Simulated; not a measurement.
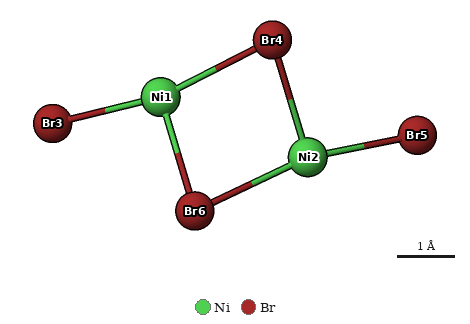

Fig. 1: The starting structure (ball-and-stick view, seen on its broad side; atoms are numbered from 1 in the order of the input). Sticks mark near contacts.

**Ni₂Br₄: geometry relaxation**

System: Ni₂Br₄, multiplicity 5.
Method: UKS PBE0-D4/def2-SVP.

The geometry: PBE0-D4/def2-SVP start. Figures and captions count atoms from 1; the log counts them from 0 in places.

**Input**
```yaml
crystal:
  periodic: [false, false, false]
  atoms:
    - {symbol: Ni, position_ang: [-0.965359, -0.963999, 0.393799]}
    - {symbol: Ni, position_ang: [0.984082, 0.992334, -0.250786]}
    - {symbol: Br, position_ang: [-1.396398, -3.064514, -0.098680]}
    - {symbol: Br, position_ang: [-1.053780, 1.363797, 0.682791]}
    - {symbol: Br, position_ang: [1.174931, 2.730327, -1.586266]}
    - {symbol: Br, position_ang: [1.256534, -1.057945, 0.859133]}
basis:
  gaussian: {orbitals: def2-SVP}
magnetization: {spin_polarized: true, initial_magnetization: 4}
hamiltonian: {xc: pbe0, dispersion: d4}
scf: {lower_state_search: "off"}
output: {orbitals: {seedname: orbitals}}
relax: {f_tol: 0.02, max_steps: 100}
```

Hardware: 4 threads of Intel Xeon, 11 GiB of memory available, shared host.

Launched with:
```bash
dft run in.yaml --threads 4 --pin off --events-out ev --progress --plain --max-ram 8704MiB
```

**The program's output**
```
Functional definition: PBE0
  name "PBE0"
  cite "Adamo & Barone, J. Chem. Phys. 110, 6158 (1999) doi:10.1063/1.478522"
  cite "Perdew, Burke & Ernzerhof, Phys. Rev. Lett. 77, 3865 (1996) doi:10.1103/PhysRevLett.77.3865"
  parent pbe
  parameter a = 0.25
  parameter kappa = 0.804
  parameter beta = 0.06672455060314922
  exchange = (1 - a)*pbe_x(kappa = kappa, mu = beta*pi^2/3) + a*exact_x
  correlation = pbe_c(beta = beta)
these checks for a lower state are left out or cut short: stability, starts, cluster_reference, orbital_swaps, neighbouring_geometries, increment
2050 factors; integrals over basis functions are off by at most 2.4e-4 eV
mean field evaluation 1: about -362160.6050 eV, gradient 8.5e1 eV
mean field evaluation 2: about -361147.0388 eV, gradient 3.8e2 eV
mean field evaluation 4: about -362184.4048 eV, gradient 3.2e1 eV
mean field evaluation 8: about -362187.8287 eV, gradient 1.1e0 eV
mean field evaluation 16: about -362187.9816 eV, gradient 1.2e-1 eV
mean field evaluation 32: about -362187.9897 eV, gradient 1.7e-2 eV
mean field -362187.99006367 eV, -13310.1631350027 hartree, gradient 1.9e-6 eV, S^2 6.009392; 0 other end points of the search recorded, 0 dependent functions left out
the calculation of the forces begins
reference -362187.99010653 eV, -13310.1631365778 hartree; 100, 96 occupied and 90, 94 virtual orbitals, 2050 factors
relax step   1: F+E_penalty+E_count = -362188.32340155 eV  Δ(F+E_penalty+E_count) = +0.000e0 eV  max|allowed force component| = 1.820e0 eV/Å  Δτ_max = 0.0000 Å  (81 SCF iters, accepted)
these checks for a lower state are left out or cut short: stability, starts, cluster_reference, orbital_swaps, neighbouring_geometries, increment
2050 factors; integrals over basis functions are off by at most 2.6e-4 eV
mean field -362188.42753656 eV, -13310.1792118351 hartree, gradient 3.0e-6 eV, S^2 6.008396; 0 other end points of the search recorded, 0 dependent functions left out
[... from here on the field's lines of each further geometry are left out, up to the last ...]
relax step   2: F+E_penalty+E_count = -362188.74723626 eV  Δ(F+E_penalty+E_count) = -4.238e-1 eV  max|allowed force component| = 4.173e-1 eV/Å  Δτ_max = 0.1631 Å  (74 SCF iters, accepted)
relax step   3: F+E_penalty+E_count = -362188.87555501 eV  Δ(F+E_penalty+E_count) = -1.283e-1 eV  max|allowed force component| = 2.459e-1 eV/Å  Δτ_max = 0.1997 Å  (86 SCF iters, accepted)
relax step   4: F+E_penalty+E_count = -362188.89743431 eV  Δ(F+E_penalty+E_count) = -2.188e-2 eV  max|allowed force component| = 2.120e-1 eV/Å  Δτ_max = 0.1932 Å  (75 SCF iters, accepted)
relax step   5: F+E_penalty+E_count = -362188.92956370 eV  Δ(F+E_penalty+E_count) = -3.213e-2 eV  max|allowed force component| = 4.886e-2 eV/Å  Δτ_max = 0.1844 Å  (75 SCF iters, accepted)
relax step   6: F+E_penalty+E_count = -362188.93291201 eV  Δ(F+E_penalty+E_count) = -3.348e-3 eV  max|allowed force component| = 3.504e-2 eV/Å  Δτ_max = 0.0570 Å  (49 SCF iters, accepted)
relax step   7: F+E_penalty+E_count = -362188.93458972 eV  Δ(F+E_penalty+E_count) = -1.678e-3 eV  max|allowed force component| = 6.460e-2 eV/Å  Δτ_max = 0.1421 Å  (52 SCF iters, accepted)
relax step   8: F+E_penalty+E_count = -362188.93620003 eV  Δ(F+E_penalty+E_count) = -1.610e-3 eV  max|allowed force component| = 6.931e-2 eV/Å  Δτ_max = 0.0534 Å  (50 SCF iters, accepted)
relax step   9: F+E_penalty+E_count = -362188.93707174 eV  Δ(F+E_penalty+E_count) = -8.717e-4 eV  max|allowed force component| = 4.540e-2 eV/Å  Δτ_max = 0.0277 Å  (49 SCF iters, accepted)
relax step  10: F+E_penalty+E_count = -362188.93759451 eV  Δ(F+E_penalty+E_count) = -5.228e-4 eV  max|allowed force component| = 2.116e-2 eV/Å  Δτ_max = 0.0257 Å  (54 SCF iters, accepted)
the calculation of the forces begins
reference -362188.63192651 eV, -13310.1867230272 hartree; 100, 96 occupied and 90, 94 virtual orbitals, 2050 factors
relax step  11: F+E_penalty+E_count = -362188.93795256 eV  Δ(F+E_penalty+E_count) = -3.580e-4 eV  max|allowed force component| = 7.755e-3 eV/Å  Δτ_max = 0.0492 Å  (53 SCF iters, accepted)
these checks for a lower state are left out or cut short: stability, starts, cluster_reference, orbital_swaps, neighbouring_geometries, increment
2050 factors; integrals over basis functions are off by at most 2.8e-4 eV
mean field -362188.63196872 eV, -13310.1867245783 hartree, gradient 2.8e-6 eV, S^2 6.007655; 0 other end points of the search recorded, 0 dependent functions left out
the calculation of the forces begins
reference -362188.63201401 eV, -13310.1867262425 hartree; 100, 96 occupied and 90, 94 virtual orbitals, 2050 factors
relax step  12: F+E_penalty+E_count = -362188.93799700 eV  Δ(F+E_penalty+E_count) = -4.445e-5 eV  max|allowed force component| = 2.219e-3 eV/Å  Δτ_max = 0.0203 Å  (54 SCF iters, accepted)
```

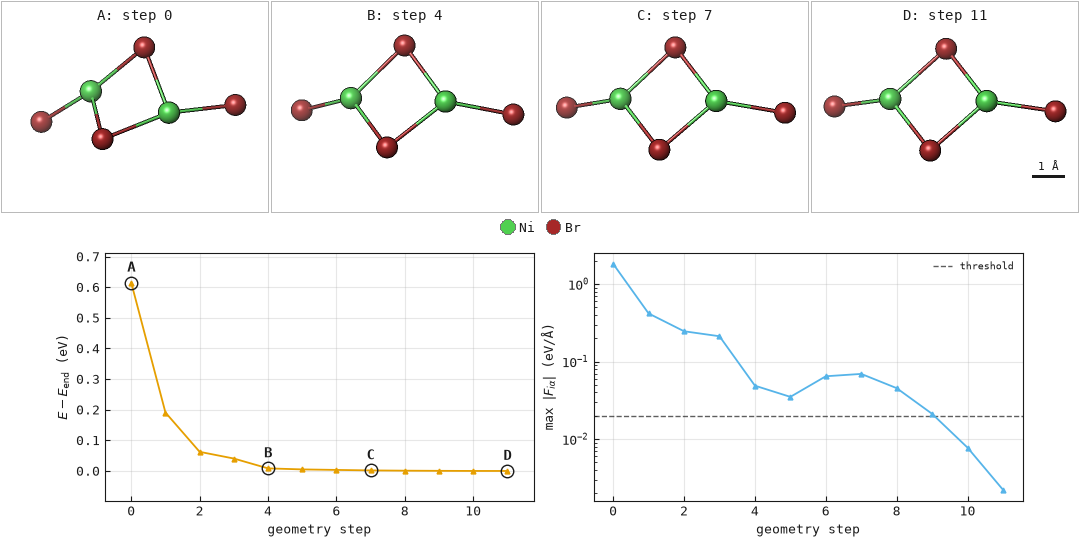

Fig. 2: Frames of the relaxation (ball-and-stick view, seen at a tilt) above the curves, on which the letters mark them (the first geometry is step 0 here and step 1 in the log).

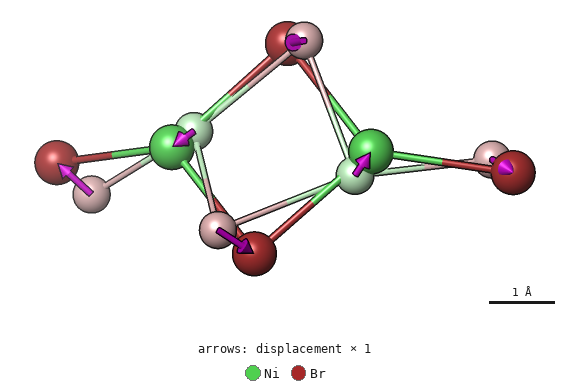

Fig. 3: Start (faint) and end (solid) with the displacements as pink arrows, at true length (ball-and-stick view, seen at a tilt). The two geometries are laid on each other by the best rigid fit. Over 11 geometry steps the energy falls by 0.615 eV. The largest force component goes from 1.8 to 0.0022 eV/Å. The largest moves after the best rigid fit, 0.73 Å, are those of Br3 and Br5. Largest moves by element: Br 0.73 Å, Ni 0.46 Å. Among the contacts that change: Ni1–Br6 2.272 → 2.414 Å, Ni1–Br4 2.347 → 2.415 Å, Ni1–Br3 2.200 → 2.235 Å. Among the angles that change: Br3–Ni1–Br4 165.2° → 130.1°, Br3–Ni1–Br6 101.4° → 130.1°, Ni1–Br6–Ni2 75.7° → 85.3°. (Atoms are counted from 1 in the order of the input.)

```
Total energy: -362188.93804229 eV, -13310.1979725745 hartree
Atom 0 at    -0.789316    -1.319287     0.604914 Å, force    -0.002219     0.000896     0.000180 eV/Å
Atom 1 at     0.848923     1.409173    -0.151757 Å, force     0.002214    -0.000916    -0.000033 eV/Å
Atom 2 at    -1.940643    -3.222097     0.386370 Å, force    -0.000365    -0.000443     0.000088 eV/Å
Atom 3 at    -1.486898     0.968789     0.271991 Å, force    -0.001866    -0.001540     0.000532 eV/Å
Atom 4 at     1.814182     3.031382    -1.347877 Å, force     0.000364     0.000448    -0.000194 eV/Å
Atom 5 at     1.553761    -0.867961     0.236350 Å, force     0.001871     0.001556    -0.000572 eV/Å
Dipole moment:     0.058202     0.087771     0.442477 e Å
Checks for a lower state left out: stability, starts, cluster_reference, orbital_swaps, neighbouring_geometries, increment
```

**Trajectory as extended XYZ (Å, eV, eV/Å), 12 frames, from step=1 to step=12**
```
6
Properties=species:S:1:pos:R:3:forces:R:3 step=1 energy=-362188.32340
Ni   -0.9654   -0.9640    0.3938   -1.1323  -0.0033   0.0165
Ni    0.9841    0.9923   -0.2508    1.0986  -0.0463  -0.2686
Br   -1.3964   -3.0645   -0.0987   -0.4377  -0.5389  -0.2123
Br   -1.0538    1.3638    0.6828   -1.6919   0.5141   0.6302
Br    1.1749    2.7303   -1.5863    0.3438   0.3973  -0.5005
Br    1.2565   -1.0579    0.8591    1.8196  -0.3230   0.3347
6
Properties=species:S:1:pos:R:3:forces:R:3 step=2 energy=-362188.74724
Ni   -0.9454   -1.0378    0.4442   -0.3299  -0.2509   0.1012
Ni    0.9737    1.0805   -0.2286    0.3317   0.2539  -0.0859
Br   -1.5419   -3.1306   -0.1031   -0.0981   0.1253  -0.0114
Br   -1.2097    1.3242    0.7094   -0.4173  -0.0697   0.0601
Br    1.3112    2.7826   -1.6512    0.0982  -0.1250   0.0124
Br    1.4121   -1.0190    0.8293    0.4154   0.0663  -0.0763
6
Properties=species:S:1:pos:R:3:forces:R:3 step=3 energy=-362188.87555
Ni   -0.8666   -1.1524    0.5463   -0.1447  -0.2281   0.1118
Ni    0.9173    1.2289   -0.1608    0.1565   0.2459  -0.0218
Br   -1.7123   -3.1224   -0.0912   -0.0142   0.0358  -0.0198
Br   -1.3451    1.1816    0.6746   -0.1528   0.0561  -0.0240
Br    1.4793    2.7711   -1.6799    0.0105  -0.0412  -0.0078
Br    1.5274   -0.9068    0.7110    0.1446  -0.0685  -0.0384
6
Properties=species:S:1:pos:R:3:forces:R:3 step=4 energy=-362188.89743
Ni   -0.8694   -1.2644    0.7037    0.1791   0.0606  -0.1678
Ni    0.9537    1.3914   -0.0630   -0.2120  -0.1102  -0.0824
Br   -1.8053   -3.1444   -0.0974    0.0411   0.1422   0.1068
Br   -1.3967    1.0924    0.5871    0.1426  -0.0583  -0.0154
Br    1.5666    2.7846   -1.7169   -0.0061  -0.0895   0.1590
Br    1.5511   -0.8596    0.5865   -0.1446   0.0553  -0.0001
6
Properties=species:S:1:pos:R:3:forces:R:3 step=5 energy=-362188.92956
Ni   -0.7885   -1.2849    0.6191   -0.0125   0.0113   0.0489
Ni    0.8533    1.3827   -0.1260    0.0249   0.0073   0.0447
Br   -1.8814   -3.1529    0.0704   -0.0160  -0.0176  -0.0101
Br   -1.4442    1.0380    0.5260   -0.0260  -0.0212  -0.0262
Br    1.6816    2.8516   -1.5892    0.0121   0.0117  -0.0195
Br    1.5791   -0.8345    0.4997    0.0175   0.0085  -0.0378
6
Properties=species:S:1:pos:R:3:forces:R:3 step=6 energy=-362188.93291
Ni   -0.7819   -1.2906    0.6483    0.0015  -0.0350  -0.0166
Ni    0.8539    1.3992   -0.1004   -0.0075   0.0261  -0.0275
Br   -1.8941   -3.1514    0.0990    0.0079   0.0149   0.0185
Br   -1.4615    1.0156    0.4765    0.0042   0.0156  -0.0028
Br    1.7011    2.8604   -1.5663   -0.0022  -0.0064   0.0240
Br    1.5824   -0.8333    0.4429   -0.0039  -0.0152   0.0043
6
Properties=species:S:1:pos:R:3:forces:R:3 step=7 energy=-362188.93459
Ni   -0.7922   -1.3172    0.6148   -0.0285  -0.0552   0.0065
Ni    0.8542    1.4108   -0.1430    0.0266   0.0524  -0.0221
Br   -1.9302   -3.2072    0.2246    0.0383   0.0646   0.0117
Br   -1.4592    0.9934    0.4110   -0.0346   0.0181  -0.0204
Br    1.7646    2.9574   -1.4841   -0.0310  -0.0536   0.0443
Br    1.5628   -0.8372    0.3766    0.0292  -0.0264  -0.0200
6
Properties=species:S:1:pos:R:3:forces:R:3 step=8 energy=-362188.93620
Ni   -0.7813   -1.3112    0.6145   -0.0337  -0.0583  -0.0041
Ni    0.8439    1.4057   -0.1382    0.0288   0.0510  -0.0341
Br   -1.9337   -3.2028    0.2731    0.0430   0.0693   0.0128
Br   -1.4839    0.9884    0.3640    0.0383  -0.0232  -0.0125
Br    1.7803    2.9714   -1.4400   -0.0350  -0.0574   0.0482
Br    1.5747   -0.8514    0.3266   -0.0414   0.0185  -0.0103
6
Properties=species:S:1:pos:R:3:forces:R:3 step=9 energy=-362188.93707
Ni   -0.7813   -1.3156    0.6240   -0.0196  -0.0378  -0.0209
Ni    0.8461    1.4133   -0.1313    0.0119   0.0262  -0.0377
Br   -1.9371   -3.2045    0.2930    0.0294   0.0454   0.0151
Br   -1.4834    0.9781    0.3383    0.0155  -0.0020   0.0014
Br    1.7884    2.9802   -1.4238   -0.0224  -0.0349   0.0379
Br    1.5674   -0.8515    0.2999   -0.0147   0.0031   0.0043
6
Properties=species:S:1:pos:R:3:forces:R:3 step=10 energy=-362188.93760
Ni   -0.7849   -1.3168    0.6184   -0.0110  -0.0179  -0.0110
Ni    0.8482    1.4121   -0.1376    0.0069   0.0119  -0.0193
Br   -1.9372   -3.2102    0.3180    0.0135   0.0212   0.0083
Br   -1.4823    0.9762    0.3208    0.0011   0.0010   0.0014
Br    1.7944    2.9949   -1.4036   -0.0099  -0.0158   0.0187
Br    1.5618   -0.8563    0.2839   -0.0007  -0.0003   0.0019
6
Properties=species:S:1:pos:R:3:forces:R:3 step=11 energy=-362188.93795
Ni   -0.7887   -1.3190    0.6086   -0.0062  -0.0037  -0.0029
Ni    0.8492    1.4104   -0.1482    0.0051   0.0020  -0.0055
Br   -1.9399   -3.2199    0.3662    0.0046   0.0078   0.0023
Br   -1.4848    0.9715    0.2869   -0.0022  -0.0025   0.0008
Br    1.8085    3.0218   -1.3648   -0.0034  -0.0061   0.0061
Br    1.5555   -0.8647    0.2512    0.0022   0.0025  -0.0008
6
Properties=species:S:1:pos:R:3:forces:R:3 step=12 energy=-362188.93800
Ni   -0.7893   -1.3193    0.6049   -0.0022   0.0009   0.0002
Ni    0.8489    1.4092   -0.1518    0.0022  -0.0009   0.0000
Br   -1.9406   -3.2221    0.3864   -0.0004  -0.0004   0.0001
Br   -1.4869    0.9688    0.2720   -0.0019  -0.0015   0.0005
Br    1.8142    3.0314   -1.3479    0.0004   0.0004  -0.0002
Br    1.5538   -0.8680    0.2364    0.0019   0.0016  -0.0006
```

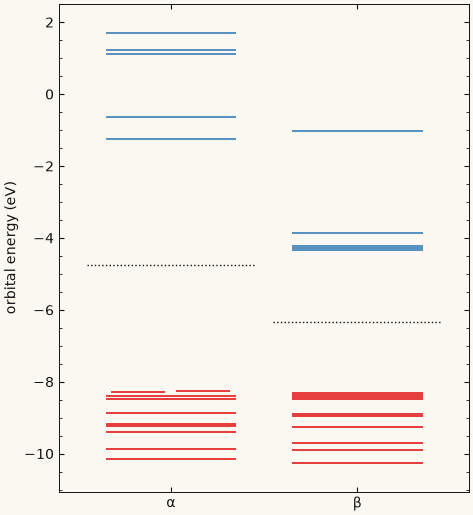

Fig. 4: Orbital energies near the frontier for α and β spins; the dotted line parts filled from empty levels, and levels within 0.02 eV of each other stand side by side. α: highest filled −8.27 eV, lowest empty −1.25 eV, 7.02 eV apart; β: highest filled −8.31 eV, lowest empty −4.34 eV, 3.97 eV apart.

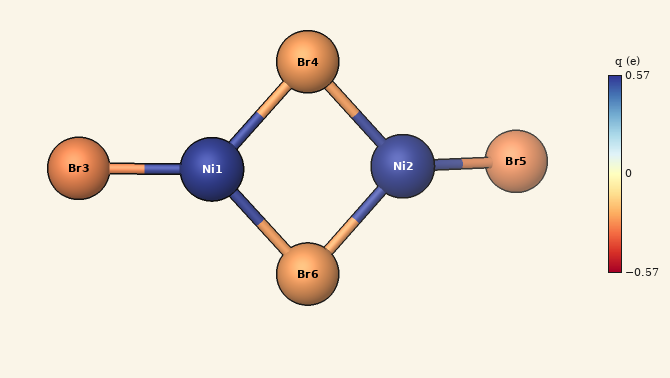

Fig. 5: Mulliken charges, as the colour of each atom (ball-and-stick view, seen at a tilt; atoms are numbered from 1 in the order of the input; Mulliken charges depend strongly on the basis). By element: Ni +0.55 and Br −0.29 to −0.26 e.

**Results in brief**

| quantity | value |
| --- | --- |
| outcome | converged |
| total energy | −362188.9380 eV |
| mean-field energy | −362188.6320 eV |
| dispersion energy | −0.3060 eV |
| ⟨S²⟩ | 6.008 |
| HOMO (either spin) | −8.27 eV |
| LUMO (either spin) | −4.34 eV |
| largest force (length of the vector) at the end | 0.002 eV/Å |
| dipole moment | 2.18 D |
| wall time | 3 min (CPU time 11 min) |
| peak memory | 1.7 GiB |
